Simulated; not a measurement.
Geometry relaxation of W3S (part 1 of 2)

W3S (slab, 4 atoms in the cell), computed with DFT PBE, scalar-relativistic, plane waves, PAW, PAW set soft_1, no spin polarisation.

The structure derives from an entry of the Crystallography Open Database. The input holds or restrains some coordinates. Figures and captions count atoms from 1; the log counts them from 0 in places.

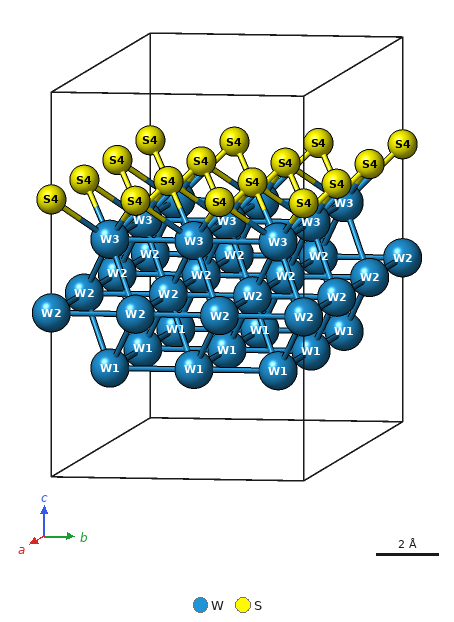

*The starting structure (ball-and-stick view of the 3 × 3 repeat of the cell, with the vacuum cut short, seen slightly off an axis; atoms are numbered from 1 in the order of the input).*

## The input
```yaml
crystal:
  lattice:
    - [2.7571643582, 0.0, 0.0]
    - [-0.9190547861, 2.599479486, 0.0]
    - [0.0, 0.0, 19.8562161274]
  atoms:
    - { symbol: W, position: [0.5, 0.5, 0.2014482505] }
    - { symbol: W, position: [0.0, 0.0, 0.3111437109] }
    - { symbol: W, position: [0.5, 0.5, 0.4208362799] }
    - { symbol: S, position: [1.0, 1.0, 0.5044373038] }
basis:
  ecutwfc: 420
kpoints:
  mp_grid: { grid: [10, 10, 1] }
hamiltonian:
  xc: pbe
  pseudopotentials: { kind: paw, paw: { folder: soft_1 } }
scf:
  occupations: { method: gaussian, width: 0.1 }
output:
  forces: true
  eigenvalues: true
relax:
  adjacent_minimum: "off"
  f_tol: 0.025
  max_steps: 16
  constraints: [{ sites: [0, 1, 2] }, { sites: [3], fix: xy }]
efield:
  axis: 3
  dipole_correction: true
  ramp_width: 0.04
```

Run on 1 thread of Arm Neoverse V2, 24 GiB of memory available, shared host.

Command:
```bash
dft run input.yaml --threads 1 --pin off --max-ram 3072MiB --backend cpu --events-out ev --progress --plain --runs-dir out
```

## The program's output
```
Engine: dft, aarch64-unknown-linux-gnu
Pseudopotentials: kind: paw
Pseudopotential: W, paw, valence charge 14, recommended cutoff 420 eV (normal), [file]
Pseudopotential: S, paw, valence charge 6, recommended cutoff 420 eV (normal), [file]
Functional definition: PBE
  parameter kappa = 0.804
  parameter beta = 0.06672455060314922
  exchange = pbe_x(kappa = kappa, mu = beta*pi^2/3)
  correlation = pbe_c(beta = beta)
Crystal: 4 atoms, lattice volume = 142.313 Å³
Basis set: ecut = 420 eV, 2817 PW (Γ), exchange–correlation on 40×40×270 points (8 copies of the dense FFT grid, shifted against one another)
Bands: 29, of which v1, the nominal top of the filled ones, is band 24 counted from 1 (23 counted from 0)
Symmetry: 4 space group operations
Space group: Cmm2 (ITA 35), of the structure as read, at distance tolerance 5.2e-5 Å
k-points: 31 of 100
Non-local potential: W, projectors of the file, l = 0: 3, l = 1: 2, l = 2: 2, l = 3: 1
Non-local potential: S, projectors of the file, l = 0: 2, l = 1: 2, l = 2: 1
PAW form: soft (Blöchl's): semilocal exchange-correlation on the pseudo side does not see the compensation charge
PAW one-centre angular grid: W, 590 points (default); XC on 64 Gauss nodes
PAW one-centre angular grid: S, 110 points (default); XC on 64 Gauss nodes
Initial density: superposition of atomic densities (neutral atoms: chi_scale 0, normalization atom)
Initial wavefunctions: pseudopotential atomic-orbital guess
Functional: x = pbe(κ = 0.804, μ = 0.2195149727645171), c = pbe(β = 0.06672455060314922)
SCF iter   1: F=—  HF=-32058.951315 eV  |F-HF|=—  |Δ(HF+E_count)|=         —  Δρ=4.21e-2  dr2=1.44e1  ethr=3.10e-3  p=-0.000 e·Å  D=-1.52e-7 V/Å  ΔV_dip=0.00 eV  dr2_dipole=1.71e0  V_vac-E_F(+/−)=6.75/6.75 eV  ⟨swp⟩=8.7  Hψ=5081  notcnv=0
efield: sawtooth ramp at fractional position 0.8329 (placed from the atoms, in the widest stretch of the axis that holds none; the zero of the levels goes with the place), width 0.0400; the density the first Hamiltonian is built on has a dipole p = -0.000 e·Å; the dipole correction subtracts the counter field D = -1.52e-7 V/Å, which shifts the + side's vacuum level by +0.00 eV against the − side's; the planar-averaged density in the ramp window peaks in size at 3.1e-7 e/Å³
preconditioner: auto → LDOS  [metal: Δε(μ)=0.055 eV  Ē_g=6.201 eV  σ=0.100 eV  W_gap=0.30  n_scr=14 (ndim 8)  ℏωp=15.2 eV  f_vac=0.506  D(μ)=2.06/eV (n_scr^D=10)  β→1.0]
SCF iter   2: F=—  HF=-32058.586072 eV  |F-HF|=—  |Δ(HF+E_count)|=   3.65e-1  Δρ=3.17e-2  dr2=1.24e1  ethr=3.10e-3  p=0.094 e·Å  D=1.19e-1 V/Å  ΔV_dip=-2.37 eV  dr2_dipole=2.93e0  V_vac-E_F(+/−)=1.57/3.94 eV  ⟨swp⟩=4.6  Hψ=2613  notcnv=0  defer=13
SCF iter   3: F=—  HF=-32057.430647 eV  |F-HF|=—  |Δ(HF+E_count)|=    1.16e0  Δρ=7.28e-3  dr2=3.38e-1  ethr=3.10e-3  p=0.030 e·Å  D=3.84e-2 V/Å  ΔV_dip=-0.76 eV  dr2_dipole=1.01e-1  V_vac-E_F(+/−)=4.47/5.23 eV  ⟨swp⟩=4.3  Hψ=2332  notcnv=0  defer=13
SCF iter   4: F=—  HF=-32057.409601 eV  |F-HF|=—  |Δ(HF+E_count)|=   2.10e-2  Δρ=2.27e-3  dr2=2.54e-2  ethr=7.05e-4  p=0.030 e·Å  D=3.78e-2 V/Å  ΔV_dip=-0.75 eV  dr2_dipole=7.21e-3  V_vac-E_F(+/−)=4.29/5.04 eV  ⟨swp⟩=2.4  Hψ=1482  notcnv=0  defer=13
SCF iter   5: F=—  HF=-32057.409453 eV  |F-HF|=—  |Δ(HF+E_count)|=   1.49e-4  Δρ=7.60e-4  dr2=1.71e-3  ethr=5.28e-5  p=0.030 e·Å  D=3.80e-2 V/Å  ΔV_dip=-0.76 eV  dr2_dipole=7.93e-8  V_vac-E_F(+/−)=4.21/4.96 eV  ⟨swp⟩=2.2  Hψ=1292  notcnv=0  defer=13
SCF iter   6: F=—  HF=-32057.409713 eV  |F-HF|=—  |Δ(HF+E_count)|=   2.60e-4  Δρ=2.78e-4  dr2=1.95e-4  ethr=3.56e-6  p=0.028 e·Å  D=3.61e-2 V/Å  ΔV_dip=-0.72 eV  dr2_dipole=2.46e-5  V_vac-E_F(+/−)=4.22/4.93 eV  ⟨swp⟩=2.7  Hψ=1604  notcnv=0  defer=13
SCF iter   7: F=—  HF=-32057.409750 eV  |F-HF|=—  |Δ(HF+E_count)|=   3.76e-5  Δρ=9.59e-5  dr2=2.48e-5  ethr=4.07e-7  p=0.028 e·Å  D=3.56e-2 V/Å  ΔV_dip=-0.71 eV  dr2_dipole=1.17e-5  V_vac-E_F(+/−)=4.22/4.93 eV  ⟨swp⟩=2.5  Hψ=1433  notcnv=0  defer=13
SCF iter   8: F=-32057.409757 eV  HF=-32057.409756 eV  |F-HF|=7.32e-7  |Δ(HF+E_count)|=   6.12e-6  Δρ=2.80e-5  dr2=1.25e-6  ethr=3.26e-8  p=0.028 e·Å  D=3.51e-2 V/Å  ΔV_dip=-0.70 eV  dr2_dipole=9.29e-8  V_vac-E_F(+/−)=4.22/4.92 eV  ⟨swp⟩=11.9  Hψ=4716  notcnv=0
SCF 1 converged in 8 iterations: F = -32057.409757 eV  dr2 = 1.25e-6
  greatest PAW one-centre occupation: 0.999 electrons in one spin orbital (limit 2), on the W atom at site 1 (counted from 0), in its partial waves of l = 0
relax step   1: F+E_penalty+E_count = -32057.40975719 eV  Δ(F+E_penalty+E_count) = +0.000e0 eV  max|allowed force component| = 2.140e0 eV/Å  Δτ_max = 0.0000 Å  (8 SCF iters, dr2 threshold 1.56e-5 eV, accepted)
Initial density: handed on by an earlier stage of this run
Initial wavefunctions: those handed on with the density
iter 1 solved again at ethr=2.49e-4 eV; its pass at ethr=3.10e-3 eV (dr2=1.20e-1 eV) is discarded
SCF iter   1: F=—  HF=-32057.594145 eV  |F-HF|=—  |Δ(HF+E_count)|=         —  Δρ=5.49e-3  dr2=9.71e-2  ethr=2.49e-4  p=0.028 e·Å  D=3.51e-2 V/Å  ΔV_dip=-0.70 eV  dr2_dipole=1.37e-3  V_vac-E_F(+/−)=4.19/4.89 eV  ⟨swp⟩=2.1  Hψ=3822  notcnv=0  defer=11
efield: sawtooth ramp at fractional position 0.8329 (handed on by an earlier solve), width 0.0400; the density the first Hamiltonian is built on has a dipole p = 0.028 e·Å; the dipole correction subtracts the counter field D = 3.51e-2 V/Å, which shifts the + side's vacuum level by -0.70 eV against the − side's; the planar-averaged density in the ramp window peaks in size at 2.2e-6 e/Å³
preconditioner: auto → LDOS  [metal: Δε(μ)=0.007 eV  Ē_g=5.911 eV  σ=0.100 eV  W_gap=0.04  n_scr=14 (ndim 8)  ℏωp=15.2 eV  f_vac=0.507  D(μ)=3.60/eV (n_scr^D=12)  β→1.0]
SCF iter   2: F=—  HF=-32057.585896 eV  |F-HF|=—  |Δ(HF+E_count)|=   8.25e-3  Δρ=3.05e-3  dr2=3.39e-2  ethr=2.02e-4  p=0.023 e·Å  D=2.95e-2 V/Å  ΔV_dip=-0.58 eV  dr2_dipole=3.75e-3  V_vac-E_F(+/−)=4.34/4.93 eV  ⟨swp⟩=2.3  Hψ=1453  notcnv=0  defer=11
SCF iter   3: F=—  HF=-32057.580488 eV  |F-HF|=—  |Δ(HF+E_count)|=   5.41e-3  Δρ=7.84e-4  dr2=3.47e-3  ethr=7.05e-5  p=0.027 e·Å  D=3.38e-2 V/Å  ΔV_dip=-0.67 eV  dr2_dipole=6.50e-4  V_vac-E_F(+/−)=4.24/4.92 eV  ⟨swp⟩=2.7  Hψ=1512  notcnv=0  defer=11
SCF iter   4: F=—  HF=-32057.580038 eV  |F-HF|=—  |Δ(HF+E_count)|=   4.50e-4  Δρ=2.52e-4  dr2=5.19e-4  ethr=7.23e-6  p=0.026 e·Å  D=3.25e-2 V/Å  ΔV_dip=-0.65 eV  dr2_dipole=9.05e-5  V_vac-E_F(+/−)=4.27/4.92 eV  ⟨swp⟩=2.7  Hψ=1485  notcnv=0  defer=11
SCF iter   5: F=-32057.579954 eV  HF=-32057.580013 eV  |F-HF|=5.86e-5  |Δ(HF+E_count)|=   2.47e-5  Δρ=9.74e-5  dr2=5.49e-5  ethr=2.08e-7  p=0.026 e·Å  D=3.26e-2 V/Å  ΔV_dip=-0.65 eV  dr2_dipole=1.21e-5  V_vac-E_F(+/−)=4.27/4.92 eV  ⟨swp⟩=10.0  Hψ=5243  notcnv=0
SCF 2 converged in 5 iterations: F = -32057.579954 eV  dr2 = 5.49e-5
relax step   2: F+E_penalty+E_count = -32057.57995442 eV  Δ(F+E_penalty+E_count) = -1.702e-1 eV  max|allowed force component| = 5.109e-1 eV/Å  Δτ_max = 0.1328 Å  (5 SCF iters, dr2 threshold 1.00e-4 eV, accepted)
SCF iter   1: F=—  HF=-32057.594677 eV  |F-HF|=—  |Δ(HF+E_count)|=         —  Δρ=1.74e-3  dr2=9.36e-3  ethr=2.83e-4  p=0.026 e·Å  D=3.26e-2 V/Å  ΔV_dip=-0.65 eV  dr2_dipole=1.35e-3  V_vac-E_F(+/−)=4.27/4.92 eV  ⟨swp⟩=3.5  Hψ=2064  notcnv=0  defer=10
efield: sawtooth ramp at fractional position 0.8329 (handed on by an earlier solve), width 0.0400; the density the first Hamiltonian is built on has a dipole p = 0.026 e·Å; the dipole correction subtracts the counter field D = 3.26e-2 V/Å, which shifts the + side's vacuum level by -0.65 eV against the − side's; the planar-averaged density in the ramp window peaks in size at 2.2e-6 e/Å³
preconditioner: auto → LDOS  [metal: Δε(μ)=0.047 eV  Ē_g=5.851 eV  σ=0.100 eV  W_gap=0.26  n_scr=14 (ndim 8)  ℏωp=15.2 eV  f_vac=0.505  D(μ)=3.95/eV (n_scr^D=14)  β→1.0]
SCF iter   2: F=—  HF=-32057.593303 eV  |F-HF|=—  |Δ(HF+E_count)|=   1.37e-3  Δρ=9.41e-4  dr2=4.54e-3  ethr=1.95e-5  p=0.024 e·Å  D=3.00e-2 V/Å  ΔV_dip=-0.60 eV  dr2_dipole=8.77e-4  V_vac-E_F(+/−)=4.33/4.93 eV  ⟨swp⟩=3.4  Hψ=1986  notcnv=0  defer=10
SCF iter   3: F=—  HF=-32057.592763 eV  |F-HF|=—  |Δ(HF+E_count)|=   5.40e-4  Δρ=2.81e-4  dr2=7.74e-4  ethr=9.45e-6  p=0.025 e·Å  D=3.15e-2 V/Å  ΔV_dip=-0.63 eV  dr2_dipole=3.14e-4  V_vac-E_F(+/−)=4.30/4.92 eV  ⟨swp⟩=2.1  Hψ=1307  notcnv=0  defer=10
SCF iter   4: F=—  HF=-32057.592716 eV  |F-HF|=—  |Δ(HF+E_count)|=   4.73e-5  Δρ=1.19e-4  dr2=6.65e-5  ethr=1.61e-6  p=0.024 e·Å  D=3.11e-2 V/Å  ΔV_dip=-0.62 eV  dr2_dipole=1.08e-6  V_vac-E_F(+/−)=4.31/4.92 eV  ⟨swp⟩=2.5  Hψ=1411  notcnv=0  defer=10
SCF iter   5: F=-32057.592703 eV  HF=-32057.592705 eV  |F-HF|=1.19e-6  |Δ(HF+E_count)|=   1.15e-5  Δρ=3.01e-5  dr2=2.16e-6  ethr=3.40e-8  p=0.024 e·Å  D=3.11e-2 V/Å  ΔV_dip=-0.62 eV  dr2_dipole=1.67e-7  V_vac-E_F(+/−)=4.30/4.92 eV  ⟨swp⟩=11.4  Hψ=5015  notcnv=0
SCF 3 converged in 5 iterations: F = -32057.592703 eV  dr2 = 2.16e-6
relax step   3: F+E_penalty+E_count = -32057.59270336 eV  Δ(F+E_penalty+E_count) = -1.275e-2 eV  max|allowed force component| = 1.750e-2 eV/Å  Δτ_max = 0.0497 Å  (5 SCF iters, dr2 threshold 1.63e-5 eV, accepted)
iter 1 solved again at ethr=4.53e-9 eV; its pass at ethr=3.10e-3 eV (dr2=2.18e-6 eV) is discarded
SCF iter   1: F=—  HF=-32057.592719 eV  |F-HF|=—  |Δ(HF+E_count)|=         —  Δρ=3.01e-5  dr2=2.18e-6  ethr=4.53e-9  p=0.024 e·Å  D=3.11e-2 V/Å  ΔV_dip=-0.62 eV  dr2_dipole=1.73e-7  V_vac-E_F(+/−)=4.30/4.92 eV  ⟨swp⟩=1.0  Hψ=2542  notcnv=0
efield: sawtooth ramp at fractional position 0.8329 (handed on by an earlier solve), width 0.0400; the density the first Hamiltonian is built on has a dipole p = 0.024 e·Å; the dipole correction subtracts the counter field D = 3.11e-2 V/Å, which shifts the + side's vacuum level by -0.62 eV against the − side's; the planar-averaged density in the ramp window peaks in size at 2.2e-6 e/Å³
preconditioner: auto → LDOS  [metal: Δε(μ)=0.041 eV  Ē_g=5.848 eV  σ=0.100 eV  W_gap=0.23  n_scr=14 (ndim 8)  ℏωp=15.2 eV  f_vac=0.505  D(μ)=4.03/eV (n_scr^D=14)  β→1.0]
SCF iter   2: F=—  HF=-32057.592705 eV  |F-HF|=—  |Δ(HF+E_count)|=   1.44e-5  Δρ=1.33e-5  dr2=9.97e-7  ethr=4.53e-9  p=0.024 e·Å  D=3.11e-2 V/Å  ΔV_dip=-0.62 eV  dr2_dipole=1.65e-8  V_vac-E_F(+/−)=4.31/4.92 eV  ⟨swp⟩=2.0  Hψ=1369  notcnv=0
SCF iter   3: F=—  HF=-32057.592705 eV  |F-HF|=—  |Δ(HF+E_count)|=   7.39e-8  Δρ=6.42e-6  dr2=1.77e-7  ethr=2.08e-9  p=0.024 e·Å  D=3.11e-2 V/Å  ΔV_dip=-0.62 eV  dr2_dipole=7.68e-9  V_vac-E_F(+/−)=4.31/4.92 eV  ⟨swp⟩=2.0  Hψ=1372  notcnv=0
SCF iter   4: F=-32057.592705 eV  HF=-32057.592705 eV  |F-HF|=5.18e-9  |Δ(HF+E_count)|=   2.09e-8  Δρ=2.68e-6  dr2=2.21e-8  ethr=2.08e-10  p=0.024 e·Å  D=3.11e-2 V/Å  ΔV_dip=-0.62 eV  dr2_dipole=6.07e-10  V_vac-E_F(+/−)=4.31/4.92 eV  ⟨swp⟩=5.3  Hψ=3305  notcnv=0
SCF 4 converged in 4 iterations: F = -32057.592705 eV  dr2 = 2.21e-8
relax step   4: F+E_penalty+E_count = -32057.59270497 eV  Δ(F+E_penalty+E_count) = -1.615e-6 eV  max|allowed force component| = 1.740e-2 eV/Å  Δτ_max = 0.0000 Å  (4 SCF iters, accepted)
```

Timing: the PBE relaxation behind this (4 atoms in its input) took 41 s on one thread of Arm Neoverse V2. The machine was shared with other jobs. The program was a development build.
